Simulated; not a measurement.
## Single-point calculation, with input and output: AlRu

The run: single-point calculation of AlRu (interface cell, 24 atoms in the cell). Method and program: DFT, PBE, plane waves, norm-conserving potentials, no spin polarisation.

The structure derives from an entry of the Crystallography Open Database. Figures and captions count atoms from 1; the log counts them from 0 in places.

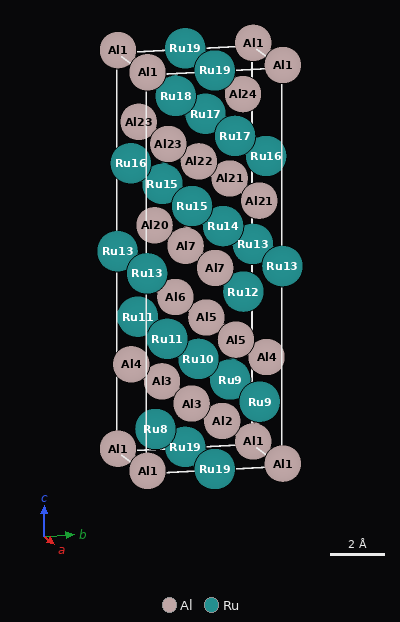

Fig. 1: The input geometry (spheres-only view of the cell of the calculation, seen slightly off an axis; atoms are numbered from 1 in the order of the input). An atom can appear more than once, as a periodic image.

## The input
```yaml
crystal:
  lattice:
    - [4.2484173601, 0.0, 0.0]
    - [0.0, 5.2032273734, 0.0]
    - [0.0, 0.0, 15.1141034904]
  atoms:
    - { symbol: Al, position: [0.0, 0.0092073008, 0.0069818328] }
    - { symbol: Al, position: [0.5, 0.6706332954, 0.0923361208] }
    - { symbol: Al, position: [1.0, 0.3350712903, 0.1699740755] }
    - { symbol: Al, position: [0.5, -0.001737957, 0.2466925912] }
    - { symbol: Al, position: [1.0, 0.6627000379, 0.3243305458] }
    - { symbol: Al, position: [0.5, 0.3241260325, 0.4096848339] }
    - { symbol: Al, position: [0.0, 0.5092073008, 0.5069818328] }
    - { symbol: Ru, position: [0.5, 0.177088886, 0.0811283061] }
    - { symbol: Ru, position: [0.0, 0.8382594278, 0.1654427565] }
    - { symbol: Ru, position: [0.5, 0.4950739055, 0.2512239102] }
    - { symbol: Ru, position: [0.0, 0.1562444473, 0.3355383606] }
    - { symbol: Ru, position: [0.5, 0.8269983827, 0.4141474558] }
    - { symbol: Ru, position: [1.0, 1.0063349506, 0.5025192109] }
    - { symbol: Ru, position: [0.5, 0.677088886, 0.5811283061] }
    - { symbol: Ru, position: [1.0, 0.3382594278, 0.6654427565] }
    - { symbol: Ru, position: [0.5, -0.0049260945, 0.7512239102] }
    - { symbol: Ru, position: [1.0, 0.6562444473, 0.8355383606] }
    - { symbol: Ru, position: [0.5, 0.3269983827, 0.9141474558] }
    - { symbol: Ru, position: [1.0, 0.5063349506, 0.0025192109] }
    - { symbol: Al, position: [0.5, 0.1706332954, 0.5923361208] }
    - { symbol: Al, position: [0.0, 0.8350712903, 0.6699740755] }
    - { symbol: Al, position: [0.5, 0.498262043, 0.7466925912] }
    - { symbol: Al, position: [0.0, 0.1627000379, 0.8243305458] }
    - { symbol: Al, position: [0.5, 0.8241260325, 0.9096848339] }
kpoints:
  mp_grid: { grid: [8, 8, 3] }
hamiltonian:
  xc: pbe
  pseudopotentials: { kind: nc }
scf:
  occupations: { method: methfessel_paxton, width: 0.025 }
output:
  forces: true
  eigenvalues: true
  stress: true
```

Launched with:
```bash
dft run input.yaml --threads 4 --pin off --max-ram 11264MiB --backend cpu --events-out ev --progress --plain --runs-dir out
```

## Log
```
Engine: dft, x86_64-unknown-linux-gnu
Pseudopotentials: kind: nc
Pseudopotential: Al, nc, valence charge 3, recommended cutoff 544.227725 eV (normal), Al.nc.paw
Pseudopotential: Ru, nc, valence charge 16, recommended cutoff 1142.878222 eV (normal), Ru.nc.paw
Functional definition: PBE
  parameter kappa = 0.804
  parameter beta = 0.06672455060314922
  exchange = pbe_x(kappa = kappa, mu = beta*pi^2/3)
  correlation = pbe_c(beta = beta)
Crystal: 24 atoms, lattice volume = 334.105 Å³
Basis set: ecut = 1142.878222 eV, 29361 PW (Γ), exchange–correlation on 96×120×360 points (8 copies of the dense FFT grid, shifted against one another)
Bands: 138, of which v1, the nominal top of the filled ones, is band 114 counted from 1 (113 counted from 0)
Symmetry: 8 space group operations
Space group: P21/m (ITA 11), of the structure as read, at distance tolerance 6.9e-5 Å
k-points: 65 of 192
Non-local potential: Al, projectors of the file, l = 0: 2, l = 1: 2, l = 2: 2
Non-local potential: Ru, projectors of the file, l = 0: 2, l = 1: 2, l = 2: 2
Initial density: superposition of atomic densities (chi_scale 0.1, normalization cell, long waves kept (reshape's long-wave potential 0.02 eV rms))
Initial wavefunctions: pseudopotential atomic-orbital guess
Functional: x = pbe(κ = 0.804, μ = 0.2195149727645171), c = pbe(β = 0.06672455060314922)
SCF iter   1: F=—  HF=-35039.843457 eV  |F-HF|=—  |Δ(HF+E_count)|=         —  Δρ=1.23e-1  dr2=7.98e1  ethr=3.10e-3  ⟨swp⟩=6.5  Hψ=36195  notcnv=0  defer=269
preconditioner: auto → Kerker (q_TF=auto, 2.560 Å⁻¹)  [metal: Δε(μ)=0.000 eV  Ē_g=5.786 eV  σ=0.025 eV  W_gap=0.01  n_scr=102 (ndim 8)  ℏωp=23.3 eV  f_vac=0.000  D(μ)=6.04/eV (n_scr^D=32)]
SCF iter   2: F=—  HF=-35028.385074 eV  |F-HF|=—  |Δ(HF+E_count)|=    1.15e1  S|Δr|=    0.00e0  Δρ=5.19e-2  dr2=1.18e1  ethr=3.10e-3  ⟨swp⟩=5.1  Hψ=20907  notcnv=0  defer=1109
SCF iter   3: F=—  HF=-35027.830422 eV  |F-HF|=—  |Δ(HF+E_count)|=   5.55e-1  S|Δr|=    0.00e0  Δρ=3.68e-2  dr2=1.12e1  ethr=3.10e-3  ⟨swp⟩=3.1  Hψ=13542  notcnv=0  defer=1073
SCF iter   4: F=—  HF=-35027.196493 eV  |F-HF|=—  |Δ(HF+E_count)|=   6.34e-1  S|Δr|=    0.00e0  Δρ=1.46e-2  dr2=7.98e-1  ethr=3.10e-3  ⟨swp⟩=2.1  Hψ=10214  notcnv=0  defer=1073
SCF iter   5: F=—  HF=-35027.124973 eV  |F-HF|=—  |Δ(HF+E_count)|=   7.15e-2  S|Δr|=    0.00e0  Δρ=1.30e-2  dr2=1.03e0  ethr=3.50e-4  ⟨swp⟩=3.1  Hψ=14080  notcnv=0  defer=1086
SCF iter   6: F=—  HF=-35027.015549 eV  |F-HF|=—  |Δ(HF+E_count)|=   1.09e-1  S|Δr|=    0.00e0  Δρ=2.93e-3  dr2=1.66e-2  ethr=3.50e-4  ⟨swp⟩=2.1  Hψ=11101  notcnv=0  defer=1080
SCF iter   7: F=—  HF=-35027.013910 eV  |F-HF|=—  |Δ(HF+E_count)|=   1.64e-3  S|Δr|=    0.00e0  Δρ=9.73e-4  dr2=3.57e-3  ethr=7.29e-6  ⟨swp⟩=2.9  Hψ=15204  notcnv=0  defer=1080
SCF iter   8: F=—  HF=-35027.013201 eV  |F-HF|=—  |Δ(HF+E_count)|=   7.10e-4  S|Δr|=    0.00e0  Δρ=2.50e-4  dr2=1.39e-4  ethr=1.56e-6  ⟨swp⟩=2.0  Hψ=11887  notcnv=0  defer=1080
SCF iter   9: F=—  HF=-35027.013176 eV  |F-HF|=—  |Δ(HF+E_count)|=   2.46e-5  S|Δr|=    0.00e0  Δρ=3.43e-5  dr2=5.19e-6  ethr=6.08e-8  ⟨swp⟩=2.3  Hψ=14145  notcnv=0  defer=1080
SCF iter  10: F=—  HF=-35027.013246 eV  |F-HF|=—  |Δ(HF+E_count)|=   7.02e-5  S|Δr|=    0.00e0  Δρ=7.10e-6  dr2=2.03e-7  ethr=2.27e-9  ⟨swp⟩=2.2  Hψ=14571  notcnv=0  defer=1080
SCF iter  11: F=-35027.013246 eV  HF=-35027.013246 eV  |F-HF|=2.19e-8  |Δ(HF+E_count)|=   2.54e-8  S|Δr|=    0.00e0  Δρ=2.35e-6  dr2=2.49e-8  ethr=4.39e-11  ⟨swp⟩=15.7  Hψ=57015  notcnv=0
SCF 1 converged in 11 iterations: F = -35027.013246 eV  dr2 = 2.49e-8
```

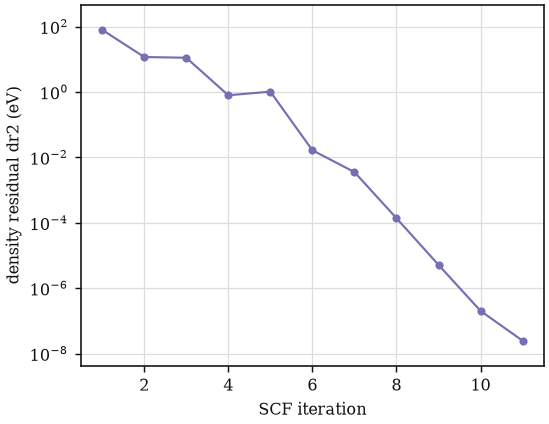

Fig. 2: Convergence of the self-consistent field: density residual dr2 against the SCF iteration. The residual falls almost steadily, with no more than small rises.

```
SCF converged after 11 iterations
Stability not checked: this state was not tested for a lower state beside it, because cold or Methfessel-Paxton smearing, or corrected tetrahedra, fill the levels in a way that the test cannot read (fill_not_monotonic; see scf.lower_state_search)
Free energy (F): -35027.013246 eV
Harris-Foulkes:  -35027.013246 eV  (|F-HF|=2.19e-8)
Internal energy: -35027.012997 eV  (E = F + TS)
E sigma→0 (E₀):  -35027.013184 eV
Entropy (-TS):   -0.000249 eV (-0.010 meV/atom)
Fermi energy:    15.754795 eV
--- Per-component energies (eV) ---
  E_band       = -1576.972081
  E_kinetic    = 10999.117256
  E_local      = -27552.464383  (includes V_loc(G=0)·N_el)
  E_nonlocal   = 3867.934978
  E_hartree    = 8037.596447
  E_xc         = -7205.738552
  E_vxc        = -4966.760450  (∫ρ·V_xc dr)
  E_ewald      = -23173.458743
  E_smearing   = -0.000249  (= −TS)
  E_closure    = -0.000000  (closes the sum)
  Σ components = -35027.013246   (vs F -35027.013246, Δ=0.00e0)
--- Forces (eV/Å), atoms counted from 1 ---
  atom   1  Al     0.00000000    -0.00434207    -0.00701647
  atom   2  Al     0.00000000    -0.00378577    -0.02212226
  atom   3  Al     0.00000000    -0.00532275    -0.00930936
  atom   4  Al     0.00000000     0.00532275     0.00930936
  atom   5  Al     0.00000000     0.00378577     0.02212226
  atom   6  Al    -0.00000000     0.00434207     0.00701647
  atom   7  Al     0.00000000    -0.00434207    -0.00701647
  atom   8  Ru     0.00000000     0.00187430     0.01233916
  atom   9  Ru     0.00000000    -0.00877956    -0.01173213
  atom  10  Ru     0.00000000     0.00877956     0.01173213
  atom  11  Ru    -0.00000000    -0.00187430    -0.01233916
  atom  12  Ru    -0.00000000    -0.02119117    -0.01590156
  atom  13  Ru    -0.00000000     0.02119117     0.01590156
  atom  14  Ru     0.00000000     0.00187430     0.01233916
  atom  15  Ru     0.00000000    -0.00877956    -0.01173213
  atom  16  Ru     0.00000000     0.00877956     0.01173213
  atom  17  Ru    -0.00000000    -0.00187430    -0.01233916
  atom  18  Ru    -0.00000000    -0.02119117    -0.01590156
  atom  19  Ru    -0.00000000     0.02119117     0.01590156
  atom  20  Al     0.00000000    -0.00378577    -0.02212226
  atom  21  Al     0.00000000    -0.00532275    -0.00930936
  atom  22  Al     0.00000000     0.00532275     0.00930936
  atom  23  Al     0.00000000     0.00378577     0.02212226
  atom  24  Al    -0.00000000     0.00434207     0.00701647
  max |Σ_I F_I| component: 3.73e-17 eV/Å
--- Stress (GPa, compression-positive) ---
       -1.998593      -0.000000      -0.000000
       -0.000000      -4.224416      -0.510633
       -0.000000      -0.510633      -0.061462
  P = ⅓ Tr σ = -2.0948 GPa (-20.948 kbar)
--- Band table (eV; the first three rows and the last of 65) ---
  k-point 0: bands = ["-56.6678", "-56.6678", "-56.6061", "-56.6061", "-56.3341", "-56.3337", "-56.3323", "-56.3320", "-56.0958", "-56.0958", "-56.0848", "-56.0848", "-26.8406", "-26.8405", "-26.8378", "-26.8360", "-26.8062", "-26.8046", "-26.5876", "-26.5854", "-26.5483", "-26.5471", "-26.5068", "-26.5066", "-26.3974", "-26.3897", "-26.3655", "-26.3632", "-26.3607", "-26.3581", "-26.3573", "-26.3561", "-26.3298", "-26.3295", "-26.3249", "-26.3218", "-26.1804", "-26.1803", "-26.1749", "-26.1740", "-26.1589", "-26.1568", "-26.1309", "-26.1304", "-26.1163", "-26.1163", "-26.0971", "-26.0960", "5.9474", "6.6484", "6.6550", "8.3702", "8.5632", "9.6476", "9.8511", "9.9373", "10.0097", "10.2786", "10.4780", "10.6399", "11.5750", "11.6009", "11.6318", "11.7622", "11.8500", "11.8793", "11.9533", "11.9763", "12.0328", "12.1115", "12.1650", "12.2196", "12.2295", "12.2973", "12.4375", "12.4706", "12.5011", "12.5052", "12.5161", "12.6045", "12.6101", "12.9945", "13.0545", "13.4081", "13.4928", "13.5016", "13.5410", "13.6139", "13.9578", "14.0500", "14.1037", "14.1487", "14.1996", "14.2613", "14.4494", "14.4551", "14.5535", "14.7343", "14.8251", "14.9053", "14.9361", "14.9383", "15.0176", "15.0177", "15.0408", "15.0650", "15.0773", "15.1793", "15.1805", "15.4487", "15.5571", "15.6601", "15.6988", "15.7009", "15.7100", "15.7477", "15.8129", "15.9082", "16.7603", "16.8916", "17.2117", "17.2411", "17.2827", "17.5838", "17.8987", "18.3214", "18.4841", "18.9802", "19.2641", "19.5646", "19.6399", "19.8655", "19.8667", "20.2117", "20.3393", "20.4564", "20.6044", "20.8675"]
  k-point 1: bands = ["-56.6678", "-56.6678", "-56.6061", "-56.6061", "-56.3340", "-56.3338", "-56.3322", "-56.3321", "-56.0958", "-56.0958", "-56.0848", "-56.0848", "-26.8406", "-26.8406", "-26.8374", "-26.8365", "-26.8058", "-26.8050", "-26.5871", "-26.5860", "-26.5480", "-26.5474", "-26.5068", "-26.5066", "-26.3956", "-26.3918", "-26.3651", "-26.3641", "-26.3598", "-26.3585", "-26.3569", "-26.3563", "-26.3299", "-26.3298", "-26.3239", "-26.3224", "-26.1804", "-26.1803", "-26.1747", "-26.1743", "-26.1584", "-26.1573", "-26.1308", "-26.1306", "-26.1163", "-26.1163", "-26.0968", "-26.0963", "6.0280", "6.2662", "7.1663", "7.7808", "9.1500", "9.6823", "9.7008", "9.7818", "10.0822", "10.2058", "10.5377", "10.6120", "11.6102", "11.6390", "11.6513", "11.7869", "11.8332", "11.8907", "11.8921", "11.9490", "12.0054", "12.0362", "12.2179", "12.2210", "12.2226", "12.2543", "12.3312", "12.4930", "12.5109", "12.5966", "12.6214", "12.7171", "12.7211", "12.8702", "12.9724", "13.1979", "13.5576", "13.6105", "13.6367", "13.6946", "13.8642", "13.9836", "14.0471", "14.0480", "14.2181", "14.3744", "14.4209", "14.5421", "14.6099", "14.6591", "14.7031", "14.7568", "14.8318", "14.8665", "14.9982", "15.1297", "15.1364", "15.1983", "15.2064", "15.2980", "15.3195", "15.3857", "15.4500", "15.5835", "15.6399", "15.6417", "15.7036", "15.7382", "15.9208", "15.9562", "16.7131", "16.8545", "16.9741", "17.2388", "17.4699", "17.6381", "18.0872", "18.4054", "18.5186", "18.8494", "19.1184", "19.2400", "19.5553", "19.5905", "20.2765", "20.2950", "20.4570", "20.8053", "20.8204", "20.8212"]
  k-point 2: bands = ["-56.6678", "-56.6678", "-56.6061", "-56.6061", "-56.3341", "-56.3337", "-56.3323", "-56.3320", "-56.0958", "-56.0958", "-56.0847", "-56.0847", "-26.8406", "-26.8405", "-26.8379", "-26.8362", "-26.8061", "-26.8046", "-26.5875", "-26.5855", "-26.5485", "-26.5473", "-26.5067", "-26.5065", "-26.3967", "-26.3900", "-26.3652", "-26.3636", "-26.3603", "-26.3585", "-26.3576", "-26.3565", "-26.3296", "-26.3290", "-26.3251", "-26.3226", "-26.1807", "-26.1807", "-26.1755", "-26.1739", "-26.1583", "-26.1565", "-26.1317", "-26.1314", "-26.1161", "-26.1160", "-26.0964", "-26.0958", "6.0444", "6.7367", "6.7477", "8.4258", "8.6373", "9.5290", "9.5869", "9.8879", "10.0487", "10.2932", "10.5773", "10.6662", "11.2180", "11.4135", "11.6816", "11.7287", "11.7803", "11.7903", "11.7918", "11.9048", "11.9905", "12.0140", "12.1485", "12.2739", "12.2861", "12.3600", "12.4250", "12.4332", "12.4707", "12.6074", "12.6162", "12.7232", "12.8077", "13.0266", "13.1525", "13.2868", "13.4010", "13.4829", "13.5338", "13.7300", "13.7564", "13.9848", "14.0796", "14.1046", "14.1276", "14.3362", "14.3957", "14.3964", "14.5726", "14.5802", "14.6822", "14.7408", "14.9041", "14.9085", "14.9866", "15.0015", "15.0028", "15.1325", "15.1451", "15.2952", "15.3792", "15.4184", "15.5003", "15.5350", "15.6428", "15.7229", "15.7956", "16.0824", "16.4379", "16.5967", "16.6544", "16.9615", "17.1120", "17.1904", "17.5009", "17.7638", "17.8325", "17.9669", "18.7922", "18.8209", "19.2592", "19.3154", "19.4448", "19.5873", "20.1145", "20.3217", "20.3224", "20.6774", "20.7700", "20.8989"]
  k-point 64: bands = ["-56.6368", "-56.6368", "-56.6368", "-56.6368", "-56.3329", "-56.3329", "-56.3329", "-56.3329", "-56.0903", "-56.0903", "-56.0903", "-56.0903", "-26.8835", "-26.8835", "-26.8825", "-26.8825", "-26.6818", "-26.6818", "-26.6818", "-26.6818", "-26.5033", "-26.5033", "-26.5030", "-26.5030", "-26.3946", "-26.3946", "-26.3872", "-26.3872", "-26.3515", "-26.3515", "-26.3454", "-26.3454", "-26.3323", "-26.3323", "-26.3307", "-26.3307", "-26.1831", "-26.1831", "-26.1829", "-26.1829", "-26.1451", "-26.1451", "-26.1446", "-26.1446", "-26.0964", "-26.0964", "-26.0958", "-26.0958", "8.9327", "8.9327", "9.0643", "9.0643", "9.5250", "9.5250", "9.5996", "9.5996", "9.7438", "9.7438", "10.1079", "10.1079", "10.7451", "10.7451", "10.8350", "10.8350", "11.5276", "11.5276", "11.5298", "11.5298", "11.9861", "11.9861", "12.0421", "12.0421", "12.3649", "12.3649", "12.3771", "12.3771", "12.6334", "12.6334", "12.7394", "12.7394", "13.0256", "13.0256", "13.0765", "13.0765", "13.2314", "13.2314", "13.4457", "13.4457", "13.6058", "13.6058", "13.7817", "13.7817", "13.9013", "13.9013", "13.9607", "13.9607", "14.1658", "14.1658", "14.2819", "14.2819", "14.4179", "14.4179", "14.5727", "14.5727", "14.7275", "14.7275", "14.9711", "14.9711", "15.2077", "15.2077", "15.4569", "15.4569", "15.7407", "15.7407", "15.7704", "15.7704", "15.9228", "15.9228", "16.2176", "16.2176", "17.0564", "17.0564", "17.3467", "17.3467", "17.5408", "17.5408", "17.8877", "17.8877", "18.2085", "18.2085", "18.2489", "18.2489", "20.1426", "20.1426", "20.2851", "20.2851", "21.5659", "21.5659"]
```

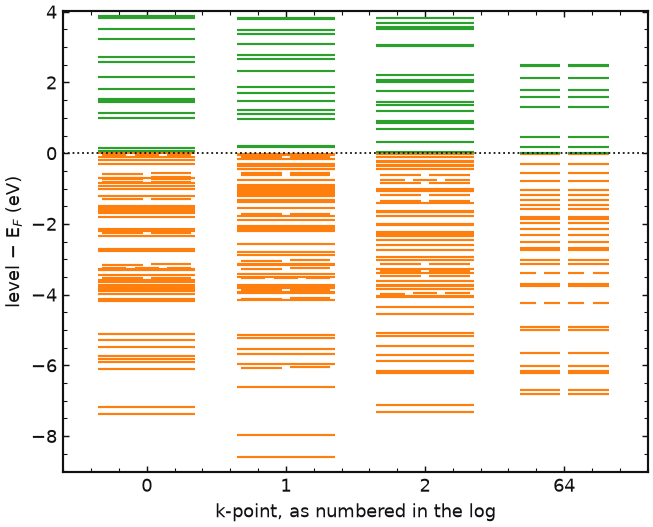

Fig. 3: Kohn–Sham levels near the Fermi level (dotted) at the few k-points that the log prints; levels within 0.02 eV of each other stand side by side. The system is metallic on the full mesh.

## Results in brief

| quantity | value |
| --- | --- |
| outcome | converged |
| electrons treated | 228 |
| free energy | −35027.0132 eV |
| Fermi energy | 15.755 eV |
| gap on the k-point mesh | none (metallic) |
| largest force (length of the vector) | 0.026 eV/Å |
| hardware | 4 threads of Intel Xeon (Sapphire Rapids), 192 GiB of memory available, shared host |
| wall time | 4.4 min (CPU time 16 min) |
| peak memory | 8.6 GiB |

Settings chosen away from the usual ones: hamiltonian.pseudopotentials set to {"kind": "nc"}; scf.occupations.method set to methfessel_paxton (from gaussian); scf.occupations.width set to 0.025 (from 0.1); basis.ecutwfc removed.
